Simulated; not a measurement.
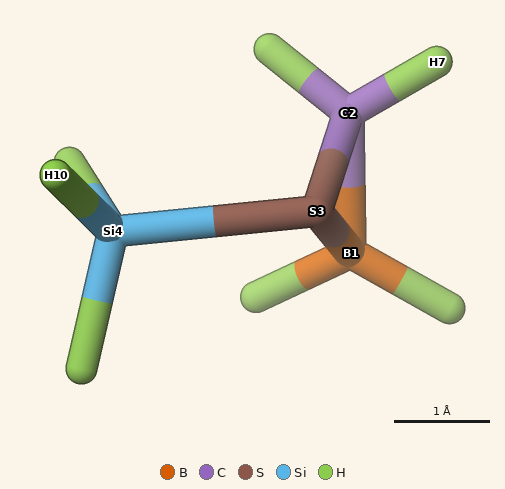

**Figure 1.** The structure as given in the input (stick view, seen at a tilt; atoms are numbered from 1 in the order of the input).

## Molecular dynamics, with input and output: CH7BSSi

System: CH7BSSi.
Method: RKS revPBE-d4/6-31G*.

The geometry comes from this level: PBE0-D4/def2-TZVP. Figures and captions count atoms from 1; the log counts them from 0 in places.

What the program printed:
```
Functional definition: revPBE
  name "revPBE"
  cite "Zhang & Yang, Phys. Rev. Lett. 80, 890 (1998) doi:10.1103/PhysRevLett.80.890"
  cite "Perdew, Burke & Ernzerhof, Phys. Rev. Lett. 77, 3865 (1996) doi:10.1103/PhysRevLett.77.3865"
  parameter kappa = 1.245
  parameter beta = 0.06672455060314922
  exchange = pbe_x(kappa = kappa, mu = beta*pi^2/3)
  correlation = pbe_c(beta = beta)
1040 factors; their error is unknown
mean field evaluation 1: about -20529.7473 eV, gradient 4.4e1 eV
mean field evaluation 2: about -20519.2700 eV, gradient 7.2e1 eV
mean field evaluation 4: about -20535.1205 eV, gradient 3.8e0 eV
mean field evaluation 8: about -20535.1687 eV, gradient 6.2e-2 eV
mean field evaluation 16: about -20535.0851 eV, gradient 9.9e-5 eV
mean field -20535.08509380 eV, -754.6504580167 hartree, gradient 1.6e-5 eV, S^2 0.000000; 0 other end points of the search recorded, 0 dependent functions left out
the calculation of the forces begins
reference -20535.08513639 eV, -754.6504595818 hartree; 24, 24 occupied and 58, 58 virtual orbitals, 1040 factors
md step     0: t =     0.00 fs  T =   909.1 K  F+E_penalty+E_count = -20535.87322703 eV  E_kin = 1.292600 eV  (27 SCF iters)
these checks for a lower state are left out or cut short: starts, cluster_reference, orbital_swaps, neighbouring_geometries, increment
1040 factors; their error is unknown
mean field -20535.06272347 eV, -754.6496359222 hartree, gradient 1.6e-5 eV, S^2 0.000000; 0 other end points of the search recorded, 0 dependent functions left out
[... from here on the field's lines of each further geometry are left out, up to the last ...]
md step     1: t =     0.50 fs  T =   845.9 K  F+E_penalty+E_count = -20535.85230674 eV  E_kin = 1.202792 eV  (29 SCF iters, 3 dispersion substeps)
md step     2: t =     1.00 fs  T =   808.8 K  F+E_penalty+E_count = -20535.78559284 eV  E_kin = 1.150022 eV  (28 SCF iters, 3 dispersion substeps)
md step     3: t =     1.50 fs  T =   734.1 K  F+E_penalty+E_count = -20535.68896728 eV  E_kin = 1.043796 eV  (29 SCF iters, 3 dispersion substeps)
md step     4: t =     2.00 fs  T =   659.5 K  F+E_penalty+E_count = -20535.58374543 eV  E_kin = 0.937771 eV  (29 SCF iters, 3 dispersion substeps)
md step     5: t =     2.50 fs  T =   589.4 K  F+E_penalty+E_count = -20535.48841720 eV  E_kin = 0.838011 eV  (29 SCF iters, 3 dispersion substeps)
md step     6: t =     3.00 fs  T =   556.9 K  F+E_penalty+E_count = -20535.41130295 eV  E_kin = 0.791772 eV  (30 SCF iters, 3 dispersion substeps)
md step     7: t =     3.50 fs  T =   516.9 K  F+E_penalty+E_count = -20535.35850279 eV  E_kin = 0.734989 eV  (29 SCF iters, 3 dispersion substeps)
md step     8: t =     4.00 fs  T =   469.3 K  F+E_penalty+E_count = -20535.33771635 eV  E_kin = 0.667298 eV  (30 SCF iters, 3 dispersion substeps)
md step     9: t =     4.50 fs  T =   499.7 K  F+E_penalty+E_count = -20535.34164750 eV  E_kin = 0.710515 eV  (29 SCF iters, 3 dispersion substeps)
md step    10: t =     5.00 fs  T =   518.9 K  F+E_penalty+E_count = -20535.36130550 eV  E_kin = 0.737755 eV  (30 SCF iters, 3 dispersion substeps)
md step    11: t =     5.50 fs  T =   514.0 K  F+E_penalty+E_count = -20535.38372467 eV  E_kin = 0.730856 eV  (29 SCF iters, 3 dispersion substeps)
md step    12: t =     6.00 fs  T =   535.5 K  F+E_penalty+E_count = -20535.39731380 eV  E_kin = 0.761405 eV  (30 SCF iters, 3 dispersion substeps)
md step    13: t =     6.50 fs  T =   553.4 K  F+E_penalty+E_count = -20535.39115276 eV  E_kin = 0.786817 eV  (31 SCF iters, 3 dispersion substeps)
md step    14: t =     7.00 fs  T =   524.2 K  F+E_penalty+E_count = -20535.35403939 eV  E_kin = 0.745395 eV  (31 SCF iters, 3 dispersion substeps)
md step    15: t =     7.50 fs  T =   497.4 K  F+E_penalty+E_count = -20535.28574627 eV  E_kin = 0.707199 eV  (30 SCF iters, 3 dispersion substeps)
md step    16: t =     8.00 fs  T =   420.7 K  F+E_penalty+E_count = -20535.19529131 eV  E_kin = 0.598151 eV  (30 SCF iters, 3 dispersion substeps)
md step    17: t =     8.50 fs  T =   375.1 K  F+E_penalty+E_count = -20535.10792460 eV  E_kin = 0.533394 eV  (31 SCF iters, 3 dispersion substeps)
md step    18: t =     9.00 fs  T =   356.9 K  F+E_penalty+E_count = -20535.04602981 eV  E_kin = 0.507479 eV  (27 SCF iters, 3 dispersion substeps)
md step    19: t =     9.50 fs  T =   351.0 K  F+E_penalty+E_count = -20535.01969428 eV  E_kin = 0.499021 eV  (30 SCF iters, 3 dispersion substeps)
the calculation of the forces begins
reference -20534.20880190 eV, -754.6182548833 hartree; 24, 24 occupied and 58, 58 virtual orbitals, 1040 factors
1040 factors; their error is unknown
mean field evaluation 192: about -20534.2088 eV, gradient 1.7e-3 eV
mean field -20534.20875955 eV, -754.6182533267 hartree, gradient 1.8e-5 eV, S^2 0.000000; 1 other end points of the search recorded, 0 dependent functions left out
the calculation of the forces begins
reference -20534.20880190 eV, -754.6182548833 hartree; 24, 24 occupied and 58, 58 virtual orbitals, 1040 factors
md step    20: t =    10.00 fs  T =   358.7 K  F+E_penalty+E_count = -20535.02754144 eV  E_kin = 0.509989 eV  (27 SCF iters, 3 dispersion substeps)
```

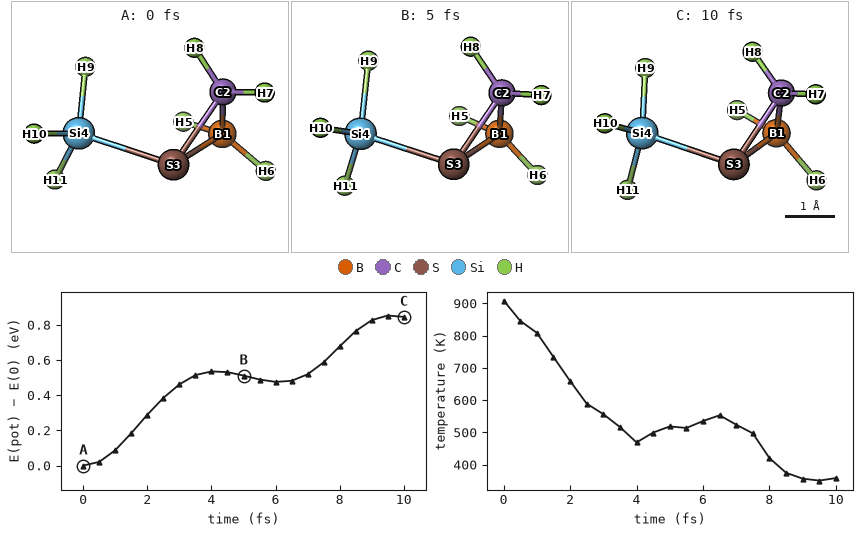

**Figure 2.** Frames of the molecular dynamics (ball-and-stick, seen at a tilt) above the curves, on which the letters mark them. The trajectory kept here has 21 frames over 10 fs. The temperature starts at 909 K, ranges from 351 to 909 K and averages 455 K over the second half. The potential energy ends 0.846 eV above its first value. After an unweighted best fit of the last frame on the first, the root-mean-square displacement is 0.21 Å, and H11 has moved furthest (0.35 Å).

```
Total energy: -20535.02758380 eV, -754.6483445630 hartree
Atom 0 at    -0.317756     1.350925     0.210426 Å, force     0.325126     1.783261     1.251973 eV/Å
Atom 1 at    -1.213149     0.160173     0.743235 Å, force     0.909898     1.714004    -0.455858 eV/Å
Atom 2 at     0.493876    -0.272712     1.144961 Å, force     1.220749    -0.156755     0.519858 eV/Å
Atom 3 at     1.105551    -1.053422    -0.727664 Å, force     1.545154     0.432926     0.191221 eV/Å
Atom 4 at    -0.161553     1.327336    -1.014697 Å, force     0.194886     0.127992     0.563586 eV/Å
Atom 5 at     0.056089     2.372767     0.946931 Å, force    -0.760765    -1.335123    -1.168500 eV/Å
Atom 6 at    -1.677600     0.016994     1.664189 Å, force    -1.638821     0.276442     1.620905 eV/Å
Atom 7 at    -1.570250    -0.392301    -0.062670 Å, force    -1.157528    -1.580493    -1.287976 eV/Å
Atom 8 at     0.030144    -1.025273    -1.682451 Å, force    -0.722166     0.385861    -0.848326 eV/Å
Atom 9 at     1.221911    -2.497033    -0.459886 Å, force     0.748635    -0.577524    -0.119804 eV/Å
Atom 10 at     2.350461    -0.138341    -0.983815 Å, force    -0.665168    -1.070592    -0.267078 eV/Å
Dipole moment:    -0.003492    -0.483888    -0.131196 e Å
```

Trajectory as extended XYZ (Å, eV, eV/Å), 9 of the 21 frames kept, from step=0 to step=20:
```
11
Properties=species:S:1:pos:R:3:forces:R:3 step=0 time_fs=0.0 energy=-20535.87323 temperature=909.1
B    -0.4177    1.4060    0.3360    0.0212   0.2608  -0.0717
C    -1.2507    0.1626    0.7583   -0.3371   0.0583  -0.0751
S     0.5160   -0.2612    1.1421    0.5158  -0.1473   0.5198
Si    1.1570   -1.0688   -0.7560    0.0587  -0.0403  -0.1082
H    -0.0894    1.5215   -0.8129    0.0666   0.0436  -0.2493
H    -0.2837    2.3174    1.0977    0.0268   0.2149   0.1522
H    -1.7897    0.1542    1.7020   -0.2391   0.0012   0.3252
H    -1.6695   -0.5294    0.0339   -0.2172  -0.2573  -0.2425
H     0.0083   -1.0047   -1.6881   -0.1818  -0.0007  -0.1684
H     1.5766   -2.4779   -0.5466    0.0817  -0.2626   0.0179
H     2.3081   -0.2769   -1.2457    0.2044   0.1294  -0.1000
11
Properties=species:S:1:pos:R:3:forces:R:3 step=2 time_fs=1.0 energy=-20535.78559 temperature=808.8
B    -0.4054    1.4064    0.3249   -0.2074  -0.7286  -0.6251
C    -1.2429    0.1635    0.7558   -1.2898  -0.4295   0.5068
S     0.5126   -0.2629    1.1420    0.6275  -0.1774   0.5010
Si    1.1553   -1.0647   -0.7510   -0.7269  -0.4577  -0.3131
H    -0.0960    1.4996   -0.8282    0.0905   0.0461  -0.3258
H    -0.2419    2.2840    1.0492    0.1510   1.1624   0.9079
H    -1.7840    0.1179    1.7467    0.2803   0.1336  -0.9139
H    -1.6718   -0.5306    0.0000    0.0746   0.2406   0.4134
H    -0.0334   -1.0101   -1.6990    0.4080   0.0142   0.2200
H     1.5369   -2.4950   -0.5223    0.1151  -0.0309  -0.0793
H     2.2950   -0.2614   -1.1944    0.4772   0.2272  -0.2920
11
Properties=species:S:1:pos:R:3:forces:R:3 step=5 time_fs=2.5 energy=-20535.48842 temperature=589.4
B    -0.3889    1.4022    0.3060   -0.4426  -1.4842  -0.9844
C    -1.2316    0.1661    0.7533   -2.1423  -1.0440   0.8837
S     0.5087   -0.2656    1.1423    0.7872  -0.2078   0.4951
Si    1.1517   -1.0591   -0.7449   -1.5550  -1.0562  -0.4761
H    -0.1066    1.4604   -0.8543    0.1164   0.0715  -0.3725
H    -0.1823    2.2563    1.0008    0.3076   1.9243   1.4471
H    -1.7699    0.0698    1.7941    0.6002   0.3850  -1.9462
H    -1.6677   -0.5338   -0.0391    0.3367   0.7157   1.0930
H    -0.0894   -1.0147   -1.7139    1.0430   0.0454   0.6037
H     1.4755   -2.5234   -0.4852    0.1747   0.3489  -0.2390
H     2.2803   -0.2360   -1.1225    0.7743   0.3015  -0.5044
11
Properties=species:S:1:pos:R:3:forces:R:3 step=8 time_fs=4.0 energy=-20535.33772 temperature=469.3
B    -0.3734    1.3940    0.2853   -0.3749  -1.0199  -0.4568
C    -1.2238    0.1665    0.7517   -2.3541  -1.2691   0.8591
S     0.5049   -0.2684    1.1423    0.9422  -0.2180   0.5081
Si    1.1464   -1.0553   -0.7402   -1.6398  -1.2309  -0.5517
H    -0.1130    1.4167   -0.8844    0.1197   0.1192  -0.2975
H    -0.1238    2.2619    0.9820    0.1877   1.4485   0.9647
H    -1.7474    0.0304    1.8096    0.5345   0.5848  -2.2263
H    -1.6532   -0.5271   -0.0682    0.3637   0.8347   1.3985
H    -0.1197   -1.0202   -1.7165    1.2980   0.0943   0.7090
H     1.4114   -2.5431   -0.4514    0.2811   0.5689  -0.3644
H     2.2862   -0.2073   -1.0659    0.6419   0.0874  -0.5429
11
Properties=species:S:1:pos:R:3:forces:R:3 step=10 time_fs=5.0 energy=-20535.36131 temperature=518.9
B    -0.3635    1.3867    0.2716   -0.1631  -0.1934   0.2628
C    -1.2208    0.1651    0.7513   -2.1025  -1.0487   0.6280
S     0.5025   -0.2697    1.1427    1.0295  -0.2121   0.5240
Si    1.1413   -1.0531   -0.7371   -1.3889  -1.1303  -0.5994
H    -0.1166    1.3920   -0.9035    0.1274   0.1418  -0.2370
H    -0.0844    2.2870    0.9817   -0.0679   0.6021   0.2605
H    -1.7278    0.0172    1.7943    0.2765   0.6192  -1.9264
H    -1.6397   -0.5091   -0.0783    0.2415   0.6508   1.3214
H    -0.1297   -1.0280   -1.7089    1.3304   0.1470   0.6773
H     1.3695   -2.5488   -0.4375    0.3697   0.6062  -0.4040
H     2.3009   -0.1875   -1.0373    0.3472  -0.1827  -0.5072
11
Properties=species:S:1:pos:R:3:forces:R:3 step=12 time_fs=6.0 energy=-20535.39731 temperature=535.5
B    -0.3543    1.3794    0.2586    0.0450   0.5606   0.8361
C    -1.2174    0.1631    0.7514   -1.5435  -0.5624   0.1432
S     0.4995   -0.2712    1.1430    1.1390  -0.1985   0.5493
Si    1.1349   -1.0506   -0.7346   -1.0237  -0.9546  -0.6118
H    -0.1267    1.3690   -0.9247    0.1456   0.1675  -0.1281
H    -0.0476    2.3178    0.9831   -0.3203  -0.1784  -0.3555
H    -1.7065    0.0089    1.7569   -0.1980   0.5785  -1.0768
H    -1.6231   -0.4837   -0.0764    0.0099   0.2670   0.9427
H    -0.1243   -1.0326   -1.6990    1.2226   0.1981   0.5695
H     1.3311   -2.5479   -0.4339    0.4599   0.5550  -0.4038
H     2.3143   -0.1695   -1.0166    0.0635  -0.4329  -0.4648
11
Properties=species:S:1:pos:R:3:forces:R:3 step=15 time_fs=7.5 energy=-20535.28575 temperature=497.4
B    -0.3391    1.3676    0.2406    0.2341   1.3020   1.2892
C    -1.2166    0.1588    0.7508    0.0509   0.7580  -0.7459
S     0.4957   -0.2728    1.1441    1.2359  -0.1647   0.5351
Si    1.1236   -1.0488   -0.7319   -0.1875  -0.5507  -0.4755
H    -0.1423    1.3413   -0.9600    0.1644   0.1939   0.1613
H     0.0012    2.3574    0.9840   -0.6020  -0.9922  -0.9685
H    -1.6738    0.0033    1.6941   -1.2798   0.3593   0.9663
H    -1.5954   -0.4389   -0.0582   -0.6060  -0.7267  -0.2563
H    -0.0815   -1.0356   -1.6892    0.7392   0.2737   0.2343
H     1.2807   -2.5358   -0.4355    0.5836   0.3137  -0.3496
H     2.3354   -0.1495   -0.9943   -0.3327  -0.7662  -0.3903
11
Properties=species:S:1:pos:R:3:forces:R:3 step=18 time_fs=9.0 energy=-20535.04603 temperature=356.9
B    -0.3266    1.3572    0.2227    0.3459   1.7108   1.3518
C    -1.2155    0.1588    0.7469    1.2419   1.8249  -0.9248
S     0.4945   -0.2731    1.1450    1.2448  -0.1424   0.5082
Si    1.1125   -1.0513   -0.7295    0.8659   0.0751  -0.1386
H    -0.1549    1.3316   -0.9940    0.1781   0.1609   0.4339
H     0.0403    2.3765    0.9685   -0.7531  -1.3447  -1.1934
H    -1.6617    0.0102    1.6605   -1.9484   0.1882   2.2154
H    -1.5712   -0.4023   -0.0509   -1.1785  -1.6038  -1.3745
H    -0.0155   -1.0336   -1.6841   -0.0815   0.3442  -0.3485
H     1.2421   -2.5117   -0.4473    0.6972  -0.2051  -0.2182
H     2.3498   -0.1378   -0.9849   -0.6124  -1.0081  -0.3114
11
Properties=species:S:1:pos:R:3:forces:R:3 step=20 time_fs=10.0 energy=-20535.02754 temperature=358.7
B    -0.3178    1.3509    0.2104    0.3251   1.7833   1.2520
C    -1.2131    0.1602    0.7432    0.9099   1.7140  -0.4559
S     0.4939   -0.2727    1.1450    1.2207  -0.1568   0.5199
Si    1.1056   -1.0534   -0.7277    1.5452   0.4329   0.1912
H    -0.1616    1.3273   -1.0147    0.1949   0.1280   0.5636
H     0.0561    2.3728    0.9469   -0.7608  -1.3351  -1.1685
H    -1.6776    0.0170    1.6642   -1.6388   0.2764   1.6209
H    -1.5702   -0.3923   -0.0627   -1.1575  -1.5805  -1.2880
H     0.0301   -1.0253   -1.6825   -0.7222   0.3859  -0.8483
H     1.2219   -2.4970   -0.4599    0.7486  -0.5775  -0.1198
H     2.3505   -0.1383   -0.9838   -0.6652  -1.0706  -0.2671
```

This output came from the following input.

The input:
```yaml
crystal:
  periodic: [false, false, false]
  atoms:
    - {symbol: B, position_ang: [-0.417733, 1.406048, 0.335959]}
    - {symbol: C, position_ang: [-1.250654, 0.162644, 0.758308]}
    - {symbol: S, position_ang: [0.516006, -0.261215, 1.142091]}
    - {symbol: Si, position_ang: [1.156983, -1.068846, -0.756020]}
    - {symbol: H, position_ang: [-0.089378, 1.521544, -0.812893]}
    - {symbol: H, position_ang: [-0.283659, 2.317434, 1.097653]}
    - {symbol: H, position_ang: [-1.789729, 0.154156, 1.701971]}
    - {symbol: H, position_ang: [-1.669471, -0.529356, 0.033899]}
    - {symbol: H, position_ang: [0.008348, -1.004671, -1.688096]}
    - {symbol: H, position_ang: [1.576563, -2.477881, -0.546615]}
    - {symbol: H, position_ang: [2.308126, -0.276858, -1.245656]}
basis:
  gaussian: {orbitals: "6-31G*"}
hamiltonian: {xc: {name: revPBE}, dispersion: d4}
md: {timestep: 0.5 fs, n_steps: 20, ensemble: nvt_langevin, temperature: 1000, initial_velocities: maxwell_boltzmann, friction: 0.01, seed: 27}
```

Launched with:
```bash
dft run in.yaml --threads 2 --pin off --events-out ev --progress --plain --max-ram 4352MiB
```

Key numbers:

| quantity | value |
| --- | --- |
| outcome | finished |
| mean temperature over the second half | 455 K |
| trajectory | 20 steps, 10 fs |
| ensemble | nvt_langevin |
| temperature in the input | 1000 K |
| time step | 0.5 fs |
| potential energy (last step) | −20535.0276 eV |
| mean-field energy (last step) | −20534.2088 eV |
| dispersion energy (last step) | −0.8188 eV |
| SCF solution under orbital rotations (last step) | stable |
| largest force (length of the vector) (last step) | 2.345 eV/Å |
| dipole moment (last step) | 2.41 D |
| hardware | 2 threads of Arm Neoverse V2, 23 GiB of memory available, shared host |
| wall time | 29 s (CPU time 56 s) |
| peak memory | 0.12 GiB |

Remarks:

So short a trajectory is not equilibrated. The logged temperature at the start can lie below the typed one, since it is counted over all degrees of freedom. The temperature stays far from the 1000 K of the thermostat over the second half: the run isn't equilibrated.
